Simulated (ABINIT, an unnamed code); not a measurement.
## KSc2F7 (Cmmm): one start, several treatments of the self-energy

Aim: compare treatments of exchange, screening and correlation for the gap of KSc2F7 (Cmmm).

Calculated with ABINIT 10.8.3; PBEsol and many-body steps on it, plane waves.

## (1) Starting point

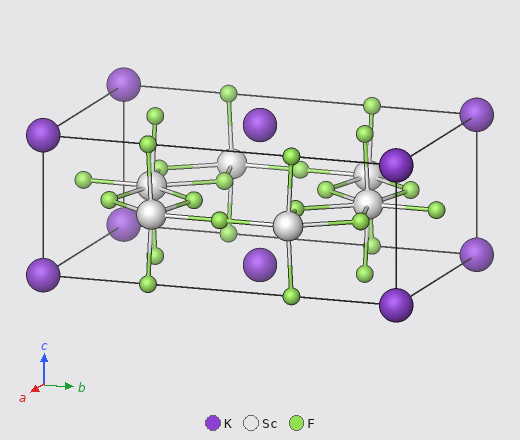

Start, viewed slightly off an axis; potassium purple, scandium white, fluorine green. This picture shows the conventional cell, with its axes. Some periodic images of atoms are drawn too.

The cell and positions are those that the Materials Project relaxed with its own functionals (PBE, PBE+U or r2SCAN), kept fixed.

## (2) Empty states on the mesh, 2×2×4 mesh, 392 bands

This step: ABINIT 10.8.3; DFT, PBEsol, plane waves, norm-conserving pseudopotentials.

The sums over transitions need many empty states on a uniform mesh; this step solves for them.

Contents of run.abi:

```
acell 3*1.0 Angstrom
rprim 
  3.272067975100 -5.294810533200 0.000000000000
  3.272067975100 5.294810533200 0.000000000000
  0.000000000000 0.000000000000 4.048344840000
ntypat 3
znucl 19 21 9
natom 10
typat 1 2 2 3 3 3 3 3 3 3
xred 
  0.000000000000 0.000000000000 0.000000000000
  0.306578570000 0.693421430000 0.500000000000
  0.693421430000 0.306578570000 0.500000000000
  0.296803150000 0.703196850000 0.000000000000
  0.703196850000 0.296803150000 0.000000000000
  0.333230630000 0.045284620000 0.500000000000
  0.666769370000 0.954715380000 0.500000000000
  0.045284620000 0.333230630000 0.500000000000
  0.954715380000 0.666769370000 0.500000000000
  0.500000000000 0.500000000000 0.500000000000
pp_dirpath "pseudos"
pseudos "K.upf, Sc.upf, F.upf"
ecut 36
ngkpt 2 2 4
nshiftk 1
shiftk 0 0 0
kptopt 1
chksymbreak 0
iscf -2
irdden 1
istwfk *1
nband 392
nbdbuf 34
tolwfr 1e-09
nstep 60
prtvol 0
indata_prefix "in"
outdata_prefix "out"
tmpdata_prefix "tmp"
```

Launch:

```console
OMP_NUM_THREADS=1 mpirun -n 4 abinit run.abi > log
```

Numbers of over 12 decimals in the logs are rounded to 6 here.

The program printed:

```text
.Version 10.8.3 of ABINIT. v10.8.2 released Aug 2026.

 Symmetries : space group Cm m m (# 65); Bravais oC (1-face-center ortho.)
[... echo of the input left out ...]
== DATASET  1 ==================================================================
-   mpi_nproc: 4, omp_nthreads: 1 (-1 if OMP is not activated)

--- !DatasetInfo
iteration_state: {dtset: 1, }
dimensions: {natom: 10, nkpt: 9, mband: 392, nsppol: 1, nspinor: 1, nspden: 1, mpw: 9820, }
cutoff_energies: {ecut:  36.0, pawecutdg:  -1.0, }
[...]
3.66718    3.67459    3.68208    3.68391    3.69178    3.70275    3.71090    3.71373
   3.71670    3.71953    3.72342    3.72498    3.73156    3.73683    3.74295    3.74933
 prteigrs : prtvol=0 or 1, do not print more k-points.

== END DATASET(S) ==============================================================
================================================================================

 -outvars: echo values of variables after computation  --------
            nband         392
             nkpt           9
          spgroup          65
 [... the other variables as echoed above ...]

 Calculation completed.
```

Run time: 14 min. Hardware: 4 MPI ranks of Arm Neoverse V1, shared host; peak memory 0.95 GiB; 56 min of CPU time.

This step gave:

```
gap                                                           : 5.867 eV
k of the valence top                                          : 0, 0, 0
k of the conduction bottom                                    : 0.5, 0.5, 0
least direct gap                                              : 5.892 eV
k points computed                                             : 9
lowest point of the top converged band, above the valence top : 95.3966 eV
```

On this mesh the gap is 5.867 eV.

The density comes from a self-consistent run that is not shown.

## (3) Screening, 2×2×4 mesh, 169 bands, screening to 141.5 eV

The RPA dielectric matrix is built and inverted for each q.

This step: RPA screening on PBEsol, plane waves, norm-conserving pseudopotentials.

Edit run.abi of step 2 so:

```diff
@@ -28,10 +28,11 @@
 chksymbreak 0
-iscf -2
-irdden 1
 istwfk *1
-nband 392
-nbdbuf 34
-tolwfr 1e-09
-nstep 60
-prtvol 0
+occopt 1
+irdwfk 1
+optdriver 3
+nband 169
+ecuteps 5.2
+inclvkb 2
+awtr 1
+symchi 1
 indata_prefix "in"
```

The program printed:

```text
.Version 10.8.3 of ABINIT. v10.8.2 released Aug 2026.

 Symmetries : space group Cm m m (# 65); Bravais oC (1-face-center ortho.)
[... echo of the input left out ...]
== DATASET  1 ==================================================================
-   mpi_nproc: 4, omp_nthreads: 1 (-1 if OMP is not activated)

--- !DatasetInfo
iteration_state: {dtset: 1, }
dimensions: {natom: 10, nkpt: 9, mband: 169, nsppol: 1, nspinor: 1, nspden: 1, mpw: 9820, }
cutoff_energies: {ecut:  36.0, pawecutdg:  -1.0, }
electrons: {nelect:   8.00000000E+01, charge:   0.00000000E+00, occopt:   1.00000000E+00, tsmear:   1.00000000E-02, }

 SCREENING: Calculation of the susceptibility and dielectric matrices

 Based on a program developped by R.W. Godby, V. Olevano, G. Onida, and L. Reining.
 Incorporated in ABINIT by V. Olevano, G.-M. Rignanese, and M. Torrent.
.Using double precision arithmetic ; gwpc =  8

[... cell and pseudopotentials left out ...]
--------------------------------------------------------------------------------

 ==== K-mesh for the wavefunctions ====
 Number of points in the irreducible wedge :     9
[... list of points left out ...]
 Together with  8 symmetry operations and time-reversal symmetry
 yields    16 points in the full Brillouin Zone.

 ==== Q-mesh for the screening function ====
 Number of points in the irreducible wedge :     9
[... list of points left out ...]
 Together with  8 symmetry operations and time-reversal symmetry
 yields    16 points in the full Brillouin Zone.

 setmesh: FFT mesh size selected  =    40x   40x   30
          total number of points  =        48000

 vcoul_init : cutoff-mode = AUXILIARY_FUNCTION
 q-points for optical limit:   1
     1)      0.000010    0.000020    0.000030

- screening: taking advantage of time-reversal symmetry
- Maximum band index for partially occupied states nbvw = 40
- Remaining bands to be divided among processors   nbcw = 129
- Number of bands treated by each node ~32

 Number of electrons calculated from density =   80.0000; Expected =   80.0000
 average of density, n =  0.084511
 r_s =    1.4136
 omega_plasma =   28.0422 [eV]

 calculating chi0 at frequencies [eV] :
  1    0.000000E+00    0.000000E+00
  2    0.000000E+00    2.804221E+01

--------------------------------------------------------------------------------
  q-point number  1        q = ( 0.000000, 0.000000, 0.000000) [r.l.u.]
--------------------------------------------------------------------------------
[... chi0 elements left out ...]
 For q-point:  0.000010 0.000020 0.000030
  dielectric constant =   2.3165
  dielectric constant without local fields =   2.4839

  Average fulfillment of the sum rule on Im[epsilon] for q-point    1 :     45.79  [%]
[... wings left out ...]
  q-point number  2        q = ( 0.500000, 0.000000, 0.000000) [r.l.u.]
--------------------------------------------------------------------------------
[... chi0 elements left out ...]
  Average fulfillment of the sum rule on Im[epsilon] for q-point    2 :     51.85  [%]

 [... 7 further q-points ...]
```

Elapsed: 5.1 min, on 4 MPI ranks; peak memory 3 GiB.

Numbers from this step:

| Property | Result |
| --- | --- |
| ε∞ with local fields, on this mesh, along the program's q direction | 2.317 |
| the same without local fields | 2.484 |
| plasma frequency | 28.04 eV |
| plane waves in the screening matrix | 531 |

Local fields lower ε∞ by 7 %. On a Γ-centred mesh this coarse the value itself is usually too large, while a short band sum pulls it down.

## (4) G0W0, Godby-Needs plasmon pole

The self-energy is evaluated for the states that the input lists, and the levels follow from it, in one-shot runs by the linearised quasiparticle equation.

This step: G0W0 on PBEsol, plane waves, norm-conserving pseudopotentials.

Edit run.abi of step 3 so:

```diff
@@ -31,8 +31,17 @@
 irdwfk 1
-optdriver 3
+optdriver 4
 nband 169
+gwcalctyp 0
+ecutsigx 36
+symsigma 1
+nkptgw 2
+kptgw 
+  0.0000000000 0.0000000000 0.0000000000
+  0.5000000000 0.5000000000 0.0000000000
+bdgw 
+  39 42
+  39 42
 ecuteps 5.2
-inclvkb 2
-awtr 1
-symchi 1
+irdscr 1
+ppmodel 1
 indata_prefix "in"
```

The program printed:

```text
.Version 10.8.3 of ABINIT. v10.8.2 released Aug 2026.

 Symmetries : space group Cm m m (# 65); Bravais oC (1-face-center ortho.)
[... echo of the input left out ...]
== DATASET  1 ==================================================================
-   mpi_nproc: 4, omp_nthreads: 1 (-1 if OMP is not activated)

--- !DatasetInfo
iteration_state: {dtset: 1, }
dimensions: {natom: 10, nkpt: 9, mband: 169, nsppol: 1, nspinor: 1, nspden: 1, mpw: 9820, }
cutoff_energies: {ecut:  36.0, pawecutdg:  -1.0, }
electrons: {nelect:   8.00000000E+01, charge:   0.00000000E+00, occopt:   1.00000000E+00, tsmear:   1.00000000E-02, }

 SIGMA: Calculation of the GW corrections

 Based on a program developped by R.W. Godby, V. Olevano, G. Onida, and L. Reining.
 Incorporated in ABINIT by V. Olevano, G.-M. Rignanese, and M. Torrent.
.Using double precision arithmetic ; gwpc =  8

[... cell and pseudopotentials left out ...]
--------------------------------------------------------------------------------

 ==== K-mesh for the wavefunctions ====
 Number of points in the irreducible wedge :     9
[... list of points left out ...]
 Together with  8 symmetry operations and time-reversal symmetry
 yields    16 points in the full Brillouin Zone.

 ==== Q-mesh for screening function ====
 Number of points in the irreducible wedge :     9
[... list of points left out ...]
 Together with  8 symmetry operations and time-reversal symmetry
 yields    16 points in the full Brillouin Zone.

 vcoul_init : cutoff-mode = AUXILIARY_FUNCTION
 q-points for optical limit:   1
     1)      0.000010    0.000020    0.000030
 setmesh: FFT mesh size selected  =    60x   60x   45
          total number of points  =       162000

 Number of electrons calculated from density =   80.0000; Expected =   80.0000
 average of density, n =  0.084511
 r_s =    1.4136
 omega_plasma =   28.0422 [eV]

 === KS Band Gaps ===
  >>>> For spin  1
   Minimum direct gap =   5.8924 [eV], located at k-point      :   0.5000  0.5000  0.0000
   Fundamental gap    =   5.8668 [eV], Top of valence bands at :   0.0000  0.0000  0.0000
                                       Bottom of conduction at :   0.5000  0.5000  0.0000
 SIGMA fundamental parameters:
 PLASMON POLE MODEL  1
 number of plane-waves for SigmaX                 9727
 number of plane-waves for SigmaC and W            531
 number of plane-waves for wavefunctions          9727
 number of bands                                   169
 number of independent spin polarizations            1
 number of spinorial components                      1
 number of k-points in IBZ                           9
 number of q-points in IBZ                           9
 number of symmetry operations                       8
 number of k-points in BZ                           16
 number of q-points in BZ                           16
 number of frequencies for dSigma/dE                 9
 frequency step for dSigma/dE [eV]                0.25
 number of omega for Sigma on real axis              0
 max omega for Sigma on real axis  [eV]           0.00
 zcut for avoiding poles [eV]                     0.10

 EPSILON^-1 parameters (SCR file):
 dimension of the eps^-1 matrix on file            531
 dimension of the eps^-1 matrix used               531
 number of plane-waves for wavefunctions          9727
 number of bands                                   169
 number of q-points in IBZ                           9
 number of frequencies                               2
 number of real frequencies                          1
 number of imag frequencies                          1

 matrix elements of self-energy operator (all in [eV])

 Perturbative Calculation

--- !SelfEnergy_ee
iteration_state: {dtset: 1, }
kpoint     : [   0.000,    0.000,    0.000, ]
spin       : 1
KS_gap     :    6.111
QP_gap     :   11.088
Delta_QP_KS:    4.976
data: !SigmaeeData |
     Band     E0 <VxcDFT>   SigX SigC(E0)      Z dSigC/dE  Sig(E)    E-E0       E
       39   0.120 -22.925 -30.393   5.488   0.805  -0.242 -24.519  -1.594  -1.475
       40   0.209 -23.048 -30.401   5.432   0.804  -0.244 -24.593  -1.545  -1.336
       41   6.320 -17.961  -9.492  -4.347   0.833  -0.201 -14.529   3.432   9.752
       42   6.443 -18.346 -10.054  -4.199   0.830  -0.204 -14.948   3.398   9.841

--- !SelfEnergy_ee
iteration_state: {dtset: 1, }
kpoint     : [   0.500,    0.500,    0.000, ]
spin       : 1
KS_gap     :    5.892
QP_gap     :   10.793
Delta_QP_KS:    4.900
data: !SigmaeeData |
     Band     E0 <VxcDFT>   SigX SigC(E0)      Z dSigC/dE  Sig(E)    E-E0       E
       39   0.162 -22.893 -30.275   5.444   0.805  -0.242 -24.454  -1.561  -1.400
       40   0.183 -22.816 -30.341   5.549   0.802  -0.246 -24.401  -1.585  -1.401
       41   6.076 -17.530  -9.351  -4.216   0.837  -0.195 -14.215   3.316   9.391
       42   6.337 -18.004  -9.503  -4.363   0.832  -0.202 -14.560   3.443   9.781

== END DATASET(S) ==============================================================
================================================================================

 -outvars: echo values of variables after computation  --------
           etotal      0.0000000000E+00
            nband         169
             nkpt           9
          spgroup          65
 [... the other variables as echoed above ...]

 Calculation completed.
```

The job ended after 47 s (4 MPI ranks; peak memory 2.3 GiB; 3.1 min of CPU time).

Numbers from this step:

```
G0W0 gap on the points computed              : 10.73 eV
starting gap on the mesh                     : 5.867 eV
k of the valence top                         : 0, 0, 0
k of the conduction bottom                   : 0.5, 0.5, 0
Z at the valence top                         : 0.804
Z at the conduction bottom                   : 0.837
least direct G0W0 gap on the computed points : 10.79 eV
```

The gap on the mesh goes from 5.87 eV to 10.73 eV, a correction of +4.86 eV.

## (5) G0W0, von der Linden-Horsch plasmon pole

Edit run.abi of step 4 so:

```diff
@@ -45,3 +45,3 @@
 irdscr 1
-ppmodel 1
+ppmodel 3
 indata_prefix "in"
```

The program printed:

```text
.Version 10.8.3 of ABINIT. v10.8.2 released Aug 2026.

 Symmetries : space group Cm m m (# 65); Bravais oC (1-face-center ortho.)
[... echo of the input left out ...]
== DATASET  1 ==================================================================
-   mpi_nproc: 4, omp_nthreads: 1 (-1 if OMP is not activated)

--- !DatasetInfo
iteration_state: {dtset: 1, }
dimensions: {natom: 10, nkpt: 9, mband: 169, nsppol: 1, nspinor: 1, nspden: 1, mpw: 9820, }
cutoff_energies: {ecut:  36.0, pawecutdg:  -1.0, }
electrons: {nelect:   8.00000000E+01, charge:   0.00000000E+00, occopt:   1.00000000E+00, tsmear:   1.00000000E-02, }

 SIGMA: Calculation of the GW corrections

 Based on a program developped by R.W. Godby, V. Olevano, G. Onida, and L. Reining.
 Incorporated in ABINIT by V. Olevano, G.-M. Rignanese, and M. Torrent.
.Using double precision arithmetic ; gwpc =  8

[... cell and pseudopotentials left out ...]
--------------------------------------------------------------------------------

 ==== K-mesh for the wavefunctions ====
 Number of points in the irreducible wedge :     9
[... list of points left out ...]
 Together with  8 symmetry operations and time-reversal symmetry
 yields    16 points in the full Brillouin Zone.

 ==== Q-mesh for screening function ====
 Number of points in the irreducible wedge :     9
[... list of points left out ...]
 Together with  8 symmetry operations and time-reversal symmetry
 yields    16 points in the full Brillouin Zone.

 vcoul_init : cutoff-mode = AUXILIARY_FUNCTION
 q-points for optical limit:   1
     1)      0.000010    0.000020    0.000030
 setmesh: FFT mesh size selected  =    60x   60x   45
          total number of points  =       162000

 Number of electrons calculated from density =   80.0000; Expected =   80.0000
[...]
number of omega for Sigma on real axis              0
 max omega for Sigma on real axis  [eV]           0.00
 zcut for avoiding poles [eV]                     0.10

 EPSILON^-1 parameters (SCR file):
 dimension of the eps^-1 matrix on file            531
 dimension of the eps^-1 matrix used               531
 number of plane-waves for wavefunctions          9727
 number of bands                                   169
 number of q-points in IBZ                           9
 number of frequencies                               2
 number of real frequencies                          1
 number of imag frequencies                          1

 matrix elements of self-energy operator (all in [eV])

 Perturbative Calculation

--- !SelfEnergy_ee
iteration_state: {dtset: 1, }
kpoint     : [   0.000,    0.000,    0.000, ]
spin       : 1
KS_gap     :    6.111
QP_gap     :   11.551
Delta_QP_KS:    5.440
data: !SigmaeeData |
     Band     E0 <VxcDFT>   SigX SigC(E0)      Z dSigC/dE  Sig(E)    E-E0       E
       39   0.120 -22.925 -30.393   5.424   0.888  -0.126 -24.741  -1.816  -1.697
       40   0.209 -23.048 -30.401   5.375   0.888  -0.126 -24.805  -1.757  -1.548
       41   6.320 -17.961  -9.492  -4.392   0.903  -0.107 -14.278   3.683  10.003
[...]
--- !SelfEnergy_ee
iteration_state: {dtset: 1, }
kpoint     : [   0.500,    0.500,    0.000, ]
spin       : 1
KS_gap     :    5.892
QP_gap     :   11.236
Delta_QP_KS:    5.344
data: !SigmaeeData |
     Band     E0 <VxcDFT>   SigX SigC(E0)      Z dSigC/dE  Sig(E)    E-E0       E
[...]
41   6.076 -17.530  -9.351  -4.285   0.905  -0.105 -14.006   3.525   9.600
       42   6.337 -18.004  -9.503  -4.406   0.903  -0.107 -14.306   3.698  10.035

== END DATASET(S) ==============================================================
================================================================================

 -outvars: echo values of variables after computation  --------
           etotal      0.0000000000E+00
            nband         169
             nkpt           9
          spgroup          65
 [... the other variables as echoed above ...]

 Calculation completed.
```

It took 28 s on 4 MPI ranks; peak memory 2.1 GiB; 1.9 min of CPU time.

This step gave:

```yaml
g0w0_gap_on_the_points_computed: 11.15 eV
starting_gap_on_the_mesh: 5.867 eV
k_of_the_valence_top: 0, 0, 0
k_of_the_conduction_bottom: 0.5, 0.5, 0
z_at_the_valence_top: 0.888
z_at_the_conduction_bottom: 0.905
least_direct_g0w0_gap_on_the_computed_points: 11.22 eV
```

Against G0W0 in ABINIT (2×2×4 mesh, 169 bands, screening to 141.5 eV, Godby-Needs plasmon pole), the gap moves by +0.421 eV.

## (6) G0W0, Hybertsen-Louie plasmon pole

Edit run.abi of step 5 so:

```diff
@@ -45,3 +45,3 @@
 irdscr 1
-ppmodel 3
+ppmodel 2
 indata_prefix "in"
```

The program printed:

```text
.Version 10.8.3 of ABINIT. v10.8.2 released Aug 2026.

 Symmetries : space group Cm m m (# 65); Bravais oC (1-face-center ortho.)
[... echo of the input left out ...]
== DATASET  1 ==================================================================
-   mpi_nproc: 4, omp_nthreads: 1 (-1 if OMP is not activated)

--- !DatasetInfo
iteration_state: {dtset: 1, }
dimensions: {natom: 10, nkpt: 9, mband: 169, nsppol: 1, nspinor: 1, nspden: 1, mpw: 9820, }
cutoff_energies: {ecut:  36.0, pawecutdg:  -1.0, }
[...]
Band     E0 <VxcDFT>   SigX SigC(E0)      Z dSigC/dE  Sig(E)    E-E0       E
[...]
41   6.076 -17.530  -9.351  -4.283   0.892  -0.121 -14.054   3.477   9.552
       42   6.337 -18.004  -9.503  -4.412   0.891  -0.123 -14.362   3.641   9.979

== END DATASET(S) ==============================================================
================================================================================

 -outvars: echo values of variables after computation  --------
           etotal      0.0000000000E+00
            nband         169
             nkpt           9
          spgroup          65
 [... the other variables as echoed above ...]

 Calculation completed.
```

Elapsed: 47 s, on 4 MPI ranks; peak memory 2.2 GiB.

This step gave:

```yaml
g0w0_gap_on_the_points_computed: 11.61 eV
starting_gap_on_the_mesh: 5.867 eV
k_of_the_valence_top: 0, 0, 0
k_of_the_conduction_bottom: 0.5, 0.5, 0
least_direct_g0w0_gap_on_the_computed_points: 11.67 eV
```

Against G0W0 in ABINIT (2×2×4 mesh, 169 bands, screening to 141.5 eV, Godby-Needs plasmon pole), the gap moves by +0.879 eV.

[end of part 1 of 2]

[Paths, hosts, dates, memory and timing lines, banners, echoed tables and standing remarks are left out of the program output.]

[Logs are printed without paths, hosts, clocks, repeated set-up lines and the standing remarks that a program may print on its own settings, such as how far it seeks lower states.]

[Runs of the session that timed out or met a known fault of the program may be left out.]

[Hosts, paths, dates, database ids (printed as entryN), source tags and the programs' standing remarks are cut or masked in the printed files.]

[G0W0 gaps are taken among the corrected bands and points alone; a level outside them can change the order at an edge.]

[Where the unnamed code stands beside ABINIT at settings called matched, ABINIT's density can come from a denser mesh and the files from another edition; pairs whose starting gaps differed by over 0.03 eV were left out, so agreement reads better than it is.]
